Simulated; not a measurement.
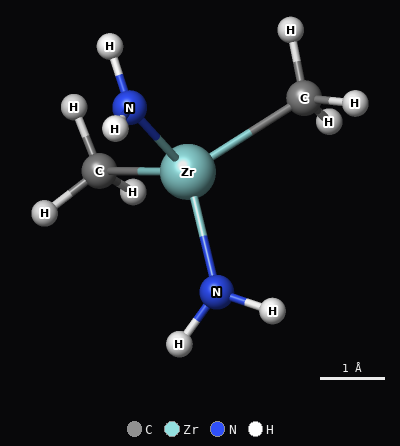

The input geometry (ball-and-stick view, seen at a tilt). Sticks mark near contacts. Bond lengths as drawn: C–H 1.10 Å, C–Zr 2.24 Å, H–N 1.01 Å and N–Zr 2.03 Å.

## Molecular dynamics of C2H10N2Zr (part 1 of 3)

C2H10N2Zr, computed with RKS r2SCAN/def2-SVP.

The geometry comes from this level: PBE0-D4/def2-TZVP.

**What the program printed**
```
Functional definition: r2SCAN
  name "r2SCAN"
  cite "Furness, Kaplan, Ning, Perdew & Sun, J. Phys. Chem. Lett. 11, 8208 (2020) doi:10.1021/acs.jpclett.0c02405"
  cite "Furness, Kaplan, Ning, Perdew & Sun, J. Phys. Chem. Lett. 11, 9248 (2020) doi:10.1021/acs.jpclett.0c03077"
  parent r2scan
  parameter k0 = 0.174
  parameter k1 = 0.065
  parameter a1 = 4.9479
  exchange = r2scan_x(k0 = k0, k1 = k1, a1 = a1)
  correlation = r2scan_c
1518 factors; their error is unknown
mean field evaluation 1: about -6466.6567 eV, gradient 1.1e2 eV
mean field evaluation 2: about -6346.8344 eV, gradient 2.3e2 eV
mean field evaluation 4: about -6492.6375 eV, gradient 1.3e1 eV
mean field evaluation 8: about -6493.1087 eV, gradient 3.0e-1 eV
mean field evaluation 16: about -6493.0591 eV, gradient 5.9e-4 eV
mean field -6493.05907048 eV, -238.6155196865 hartree, gradient 2.2e-5 eV, S^2 0.000000; 0 other end points of the search recorded, 0 dependent functions left out
the calculation of the forces begins
reference -6493.05910938 eV, -238.6155211162 hartree; 24, 24 occupied and 113, 113 virtual orbitals, 1518 factors
md step     0: t =     0.00 fs  T =  1000.0 K  F+E_penalty+E_count = -6493.05907048 eV  E_kin = 1.680380 eV  conserved = -6491.37869049 eV  (32 SCF iters)
these checks for a lower state are left out or cut short: starts, cluster_reference, orbital_swaps, neighbouring_geometries, increment
1518 factors; their error is unknown
mean field -6493.03479454 eV, -238.6146275625 hartree, gradient 2.6e-5 eV, S^2 0.000000; 0 other end points of the search recorded, 0 dependent functions left out
the calculation of the forces begins
reference -6493.03483345 eV, -238.6146289924 hartree; 24, 24 occupied and 113, 113 virtual orbitals, 1518 factors
md step     1: t =     0.50 fs  T =   986.0 K  F+E_penalty+E_count = -6493.03479454 eV  E_kin = 1.656880 eV  conserved = -6491.37791462 eV  (32 SCF iters)
[... from here on the SCF iterations and repeated set-up lines of each step are left out, up to the last step ...]
md step     2: t =     1.00 fs  T =   936.2 K  F+E_penalty+E_count = -6492.94876924 eV  E_kin = 1.573103 eV  conserved = -6491.37566760 eV  (32 SCF iters)
md step     3: t =     1.50 fs  T =   870.2 K  F+E_penalty+E_count = -6492.83526315 eV  E_kin = 1.462195 eV  conserved = -6491.37307637 eV  (32 SCF iters)
md step     4: t =     2.00 fs  T =   810.7 K  F+E_penalty+E_count = -6492.73374294 eV  E_kin = 1.362213 eV  conserved = -6491.37155310 eV  (32 SCF iters)
md step     5: t =     2.50 fs  T =   771.5 K  F+E_penalty+E_count = -6492.66796453 eV  E_kin = 1.296365 eV  conserved = -6491.37164908 eV  (33 SCF iters)
md step     6: t =     3.00 fs  T =   752.8 K  F+E_penalty+E_count = -6492.63762077 eV  E_kin = 1.265059 eV  conserved = -6491.37265175 eV  (34 SCF iters)
md step     7: t =     3.50 fs  T =   746.6 K  F+E_penalty+E_count = -6492.62801476 eV  E_kin = 1.254635 eV  conserved = -6491.37352468 eV  (34 SCF iters)
md step     8: t =     4.00 fs  T =   744.7 K  F+E_penalty+E_count = -6492.62509886 eV  E_kin = 1.251460 eV  conserved = -6491.37385445 eV  (34 SCF iters)
md step     9: t =     4.50 fs  T =   743.2 K  F+E_penalty+E_count = -6492.62233257 eV  E_kin = 1.248783 eV  conserved = -6491.37385163 eV  (33 SCF iters)
md step    10: t =     5.00 fs  T =   740.9 K  F+E_penalty+E_count = -6492.61840371 eV  E_kin = 1.244928 eV  conserved = -6491.37387960 eV  (33 SCF iters)
md step    11: t =     5.50 fs  T =   737.1 K  F+E_penalty+E_count = -6492.61221950 eV  E_kin = 1.238620 eV  conserved = -6491.37412194 eV  (34 SCF iters)
md step    12: t =     6.00 fs  T =   729.8 K  F+E_penalty+E_count = -6492.60021858 eV  E_kin = 1.226366 eV  conserved = -6491.37450774 eV  (33 SCF iters)
md step    13: t =     6.50 fs  T =   716.2 K  F+E_penalty+E_count = -6492.57741904 eV  E_kin = 1.203461 eV  conserved = -6491.37476176 eV  (34 SCF iters)
md step    14: t =     7.00 fs  T =   695.0 K  F+E_penalty+E_count = -6492.54144005 eV  E_kin = 1.167856 eV  conserved = -6491.37454852 eV  (34 SCF iters)
md step    15: t =     7.50 fs  T =   669.3 K  F+E_penalty+E_count = -6492.49720773 eV  E_kin = 1.124624 eV  conserved = -6491.37372163 eV  (34 SCF iters)
md step    16: t =     8.00 fs  T =   647.0 K  F+E_penalty+E_count = -6492.45849519 eV  E_kin = 1.087192 eV  conserved = -6491.37262653 eV  (34 SCF iters)
md step    17: t =     8.50 fs  T =   637.7 K  F+E_penalty+E_count = -6492.44221308 eV  E_kin = 1.071645 eV  conserved = -6491.37209191 eV  (34 SCF iters)
md step    18: t =     9.00 fs  T =   645.8 K  F+E_penalty+E_count = -6492.45623983 eV  E_kin = 1.085193 eV  conserved = -6491.37279047 eV  (34 SCF iters)
md step    19: t =     9.50 fs  T =   665.1 K  F+E_penalty+E_count = -6492.49011196 eV  E_kin = 1.117635 eV  conserved = -6491.37446448 eV  (32 SCF iters)
md step    20: t =    10.00 fs  T =   681.6 K  F+E_penalty+E_count = -6492.51914933 eV  E_kin = 1.145425 eV  conserved = -6491.37598125 eV  (34 SCF iters)
md step    21: t =    10.50 fs  T =   682.7 K  F+E_penalty+E_count = -6492.52089708 eV  E_kin = 1.147151 eV  conserved = -6491.37629492 eV  (34 SCF iters)
md step    22: t =    11.00 fs  T =   665.2 K  F+E_penalty+E_count = -6492.49021656 eV  E_kin = 1.117718 eV  conserved = -6491.37535325 eV  (34 SCF iters)
md step    23: t =    11.50 fs  T =   636.2 K  F+E_penalty+E_count = -6492.44003226 eV  E_kin = 1.069084 eV  conserved = -6491.37411759 eV  (34 SCF iters)
md step    24: t =    12.00 fs  T =   605.5 K  F+E_penalty+E_count = -6492.38765548 eV  E_kin = 1.017547 eV  conserved = -6491.37359639 eV  (34 SCF iters)
md step    25: t =    12.50 fs  T =   577.4 K  F+E_penalty+E_count = -6492.34033543 eV  E_kin = 0.970256 eV  conserved = -6491.37389142 eV  (35 SCF iters)
md step    26: t =    13.00 fs  T =   549.4 K  F+E_penalty+E_count = -6492.29343827 eV  E_kin = 0.923248 eV  conserved = -6491.37433072 eV  (35 SCF iters)
md step    27: t =    13.50 fs  T =   517.7 K  F+E_penalty+E_count = -6492.23975127 eV  E_kin = 0.869887 eV  conserved = -6491.37433561 eV  (35 SCF iters)
md step    28: t =    14.00 fs  T =   481.5 K  F+E_penalty+E_count = -6492.17811711 eV  E_kin = 0.809066 eV  conserved = -6491.37385385 eV  (34 SCF iters)
md step    29: t =    14.50 fs  T =   444.4 K  F+E_penalty+E_count = -6492.11478324 eV  E_kin = 0.746755 eV  conserved = -6491.37315765 eV  (34 SCF iters)
these checks for a lower state are left out or cut short: starts, cluster_reference, orbital_swaps, neighbouring_geometries, increment
1518 factors; their error is unknown
mean field -6492.05969640 eV, -238.5787933665 hartree, gradient 1.0e-5 eV, S^2 0.000000; 0 other end points of the search recorded, 0 dependent functions left out
the calculation of the forces begins
reference -6492.05973387 eV, -238.5787947435 hartree; 24, 24 occupied and 113, 113 virtual orbitals, 1518 factors
1518 factors; their error is unknown
mean field evaluation 256: about -6466.8308 eV, gradient 1.1e2 eV
mean field -6492.05969640 eV, -238.5787933665 hartree, gradient 1.9e-5 eV, S^2 0.000000; 1 other end points of the search recorded, 0 dependent functions left out
the calculation of the forces begins
reference -6492.05973387 eV, -238.5787947435 hartree; 24, 24 occupied and 113, 113 virtual orbitals, 1518 factors
md step    30: t =    15.00 fs  T =   412.2 K  F+E_penalty+E_count = -6492.05969640 eV  E_kin = 0.692610 eV  conserved = -6491.37253790 eV  (32 SCF iters)
```

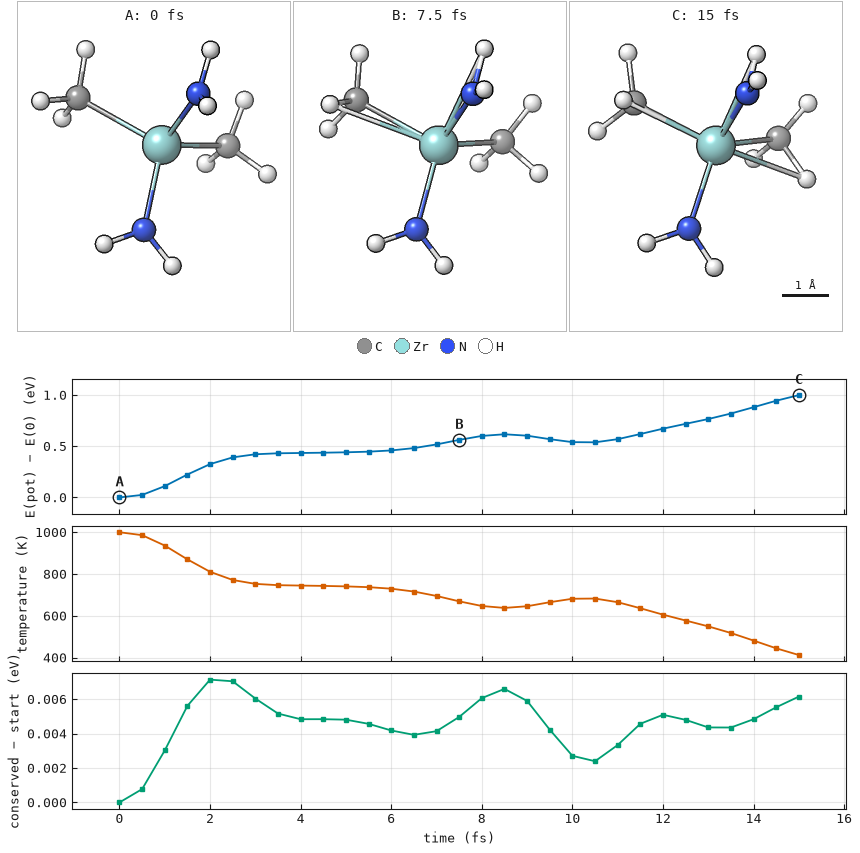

Frames of the molecular dynamics (ball-and-stick, seen at a tilt) above the curves, on which the letters mark them. The trajectory kept here has 31 frames over 15 fs. The temperature starts at 1000 K, ranges from 412 to 1000 K and averages 595 K over the second half. The potential energy ends 0.999 eV above its first value. The conserved quantity stays within 0.0071 eV. After an unweighted best fit of the last frame on the first, the root-mean-square displacement is 0.36 Å, and H10 has moved furthest (0.80 Å).

```
Total energy: -6492.05973387 eV, -238.5787947435 hartree
Atom 0 at    -2.077183    -0.280523     0.592319 Å, force    -0.127897     1.016035    -0.954048 eV/Å
Atom 1 at     0.086820     0.247711    -0.003760 Å, force    -0.033715     0.813095     0.872810 eV/Å
Atom 2 at     0.855627    -1.621472    -0.720169 Å, force     0.187539    -3.217864    -0.452348 eV/Å
Atom 3 at     1.247492     0.755441     1.645299 Å, force    -1.680472    -2.248886     0.159774 eV/Å
Atom 4 at     0.486726     1.602972    -1.513489 Å, force    -0.746782     0.004843     0.020876 eV/Å
Atom 5 at    -2.402372     0.822091     0.469205 Å, force    -0.075661    -0.914569     0.485897 eV/Å
Atom 6 at    -2.570513    -0.762303    -0.296464 Å, force     0.409866     0.125400     0.200747 eV/Å
Atom 7 at    -2.593246    -0.752099     1.460842 Å, force     0.453125     0.517291    -0.084921 eV/Å
Atom 8 at     0.884013    -2.681740    -0.146881 Å, force     0.030857     2.397876    -0.933099 eV/Å
Atom 9 at     1.855159    -1.127215    -0.573938 Å, force     0.255516    -0.578034    -0.426274 eV/Å
Atom 10 at     0.697108    -1.935897    -1.835774 Å, force     0.336774     0.824625     1.611791 eV/Å
Atom 11 at     0.878550    -0.082822     2.229599 Å, force     0.859001     1.480427    -0.538450 eV/Å
Atom 12 at     1.937191     1.237311     2.218134 Å, force    -0.071247     0.014796    -0.174884 eV/Å
Atom 13 at    -0.108737     2.402549    -1.753569 Å, force     0.016493    -0.048534     0.131989 eV/Å
Atom 14 at     1.129137     1.523259    -2.301180 Å, force     0.186603    -0.186503     0.080139 eV/Å
Dipole moment:     0.160038     0.192505    -0.088086 e Å
```

**Trajectory as extended XYZ (Å, eV, eV/Å), 31 frames, from step=0 to step=30**
```
15
Properties=species:S:1:pos:R:3:forces:R:3 step=0 time_fs=0.0 energy=-6493.05907 temperature=1000.0
C    -2.0295   -0.0869    0.5257    0.3131   0.0436  -0.0739
Zr    0.1163    0.2245   -0.0202   -0.0634  -0.0857  -0.0464
C     0.9299   -1.7397   -0.7125   -0.1168   0.2830   0.1052
N     1.1119    0.7325    1.6768   -0.1665  -0.0515  -0.3211
N     0.3403    1.6766   -1.4243   -0.0349  -0.2678   0.2743
H    -2.5548    0.8543    0.7281   -0.1667   0.2678   0.0665
H    -2.5578   -0.5874   -0.2971   -0.1559  -0.1428  -0.2306
H    -2.1422   -0.7164    1.4166   -0.0525  -0.1803   0.2608
H     0.9865   -2.4728    0.1013    0.0264  -0.2256   0.2254
H     1.9367   -1.6536   -1.1387    0.2960   0.0089  -0.1239
H     0.2794   -2.1638   -1.4894   -0.1812  -0.1263  -0.2210
H     1.1293    0.1483    2.5037    0.0246  -0.2036   0.3303
H     1.6534    1.5650    1.8619    0.2300   0.3095   0.1334
H    -0.2836    2.4601   -1.5699   -0.2202   0.3219  -0.0879
H     1.0626    1.7085   -2.1326    0.2680   0.0488  -0.2912
15
Properties=species:S:1:pos:R:3:forces:R:3 step=1 time_fs=0.5 energy=-6493.03479 temperature=986.0
C    -2.0306   -0.0956    0.5273    0.1352   0.3897  -0.0855
Zr    0.1153    0.2251   -0.0198   -0.0601  -0.0305   0.0121
C     0.9263   -1.7355   -0.7123   -0.3477  -0.3671   0.4391
N     1.1166    0.7329    1.6768   -0.0654   0.7612  -1.1899
N     0.3457    1.6742   -1.4271    0.0281  -0.0925   0.0185
H    -2.5546    0.8577    0.7304   -0.0170   0.0280  -0.0593
H    -2.5573   -0.5910   -0.3033   -0.1279  -0.1110  -0.1303
H    -2.1655   -0.7057    1.4256   -0.0357  -0.2917   0.2810
H     0.9896   -2.4876    0.1219   -0.0796   0.3186  -0.5115
H     1.9324   -1.6307   -1.1256    0.4668   0.0143  -0.1391
H     0.2920   -2.1493   -1.5258    0.0217  -0.0510   0.1815
H     1.1208    0.1523    2.4781    0.0102  -0.9127   1.2643
H     1.6693    1.5579    1.8839    0.1086   0.1624   0.0360
H    -0.2840    2.4607   -1.5735   -0.0322   0.1206  -0.0762
H     1.0710    1.6999   -2.1440   -0.0050   0.0618  -0.0407
15
Properties=species:S:1:pos:R:3:forces:R:3 step=2 time_fs=1.0 energy=-6492.94877 temperature=936.2
C    -2.0316   -0.1044    0.5289   -0.0419   0.6791  -0.0721
Zr    0.1143    0.2258   -0.0195   -0.0576   0.0226   0.0689
C     0.9226   -1.7313   -0.7121   -0.5212  -0.8957   0.6136
N     1.1214    0.7334    1.6765    0.0855   1.5721  -1.9667
N     0.3511    1.6719   -1.4298    0.0776   0.0823  -0.2316
H    -2.5545    0.8612    0.7326    0.1215  -0.1978  -0.1776
H    -2.5571   -0.5949   -0.3098   -0.0926  -0.0721  -0.0165
H    -2.1889   -0.6958    1.4354   -0.0147  -0.3675   0.2549
H     0.9924   -2.5017    0.1412   -0.1704   0.7529  -1.1111
H     1.9292   -1.6077   -1.1128    0.5822   0.0164  -0.1320
H     0.3046   -2.1348   -1.5618    0.2070   0.0166   0.5848
H     1.1122    0.1540    2.4555   -0.0315  -1.5893   2.1150
H     1.6854    1.5512    1.9059   -0.0354  -0.0144  -0.0696
H    -0.2845    2.4616   -1.5772    0.1570  -0.0829  -0.0626
H     1.0794    1.6914   -2.1554   -0.2655   0.0776   0.2024
15
Properties=species:S:1:pos:R:3:forces:R:3 step=3 time_fs=1.5 energy=-6492.83526 temperature=870.2
C    -2.0327   -0.1129    0.5305   -0.2094   0.8993  -0.0278
Zr    0.1133    0.2264   -0.0191   -0.0553   0.0732   0.1236
C     0.9188   -1.7272   -0.7117   -0.6099  -1.2878   0.6525
N     1.1262    0.7342    1.6758    0.2597   2.1978  -2.4585
N     0.3565    1.6695   -1.4325    0.1071   0.2349  -0.4484
H    -2.5540    0.8642    0.7344    0.2399  -0.3926  -0.2833
H    -2.5572   -0.5990   -0.3164   -0.0540  -0.0306   0.1027
H    -2.2123   -0.6868    1.4457    0.0142  -0.4075   0.1801
H     0.9949   -2.5140    0.1578   -0.2443   1.0748  -1.5700
H     1.9275   -1.5847   -1.1003    0.6288   0.0123  -0.1010
H     0.3178   -2.1203   -1.5964    0.3583   0.0669   0.9606
H     1.1036    0.1520    2.4380   -0.0918  -2.0754   2.6808
H     1.7014    1.5444    1.9279   -0.1837  -0.1942  -0.1749
H    -0.2847    2.4623   -1.5811    0.3284  -0.2663  -0.0500
H     1.0872    1.6832   -2.1664   -0.4881   0.0952   0.4136
15
Properties=species:S:1:pos:R:3:forces:R:3 step=4 time_fs=2.0 energy=-6492.73374 temperature=810.7
C    -2.0338   -0.1213    0.5321   -0.3607   1.0482   0.0481
Zr    0.1123    0.2271   -0.0187   -0.0523   0.1212   0.1763
C     0.9148   -1.7235   -0.7112   -0.6015  -1.5476   0.5905
N     1.1310    0.7354    1.6748    0.4185   2.4717  -2.5100
N     0.3619    1.6672   -1.4354    0.1141   0.3498  -0.6124
H    -2.5530    0.8663    0.7355    0.3331  -0.5456  -0.3734
H    -2.5573   -0.6031   -0.3227   -0.0163   0.0090   0.2189
H    -2.2357   -0.6787    1.4564    0.0538  -0.4161   0.0610
H     0.9967   -2.5237    0.1707   -0.3020   1.2950  -1.9012
H     1.9272   -1.5617   -1.0881    0.6022  -0.0004  -0.0477
H     0.3318   -2.1057   -1.6287    0.4676   0.0954   1.2890
H     1.0948    0.1450    2.4269   -0.1485  -2.2267   2.7978
H     1.7170    1.5372    1.9493   -0.3196  -0.3542  -0.2719
H    -0.2840    2.4624   -1.5852    0.4673  -0.4126  -0.0406
H     1.0938    1.6751   -2.1763   -0.6557   0.1130   0.5756
```

Run time: the run behind this (15 atoms in its input) took 2.9 min of wall time on 4 threads of Arm Neoverse N1. Launch command: `dft run in.yaml --threads 4 --pin off --events-out ev --progress --plain --max-ram 11315MiB`. The host was shared, and the program was a development build.
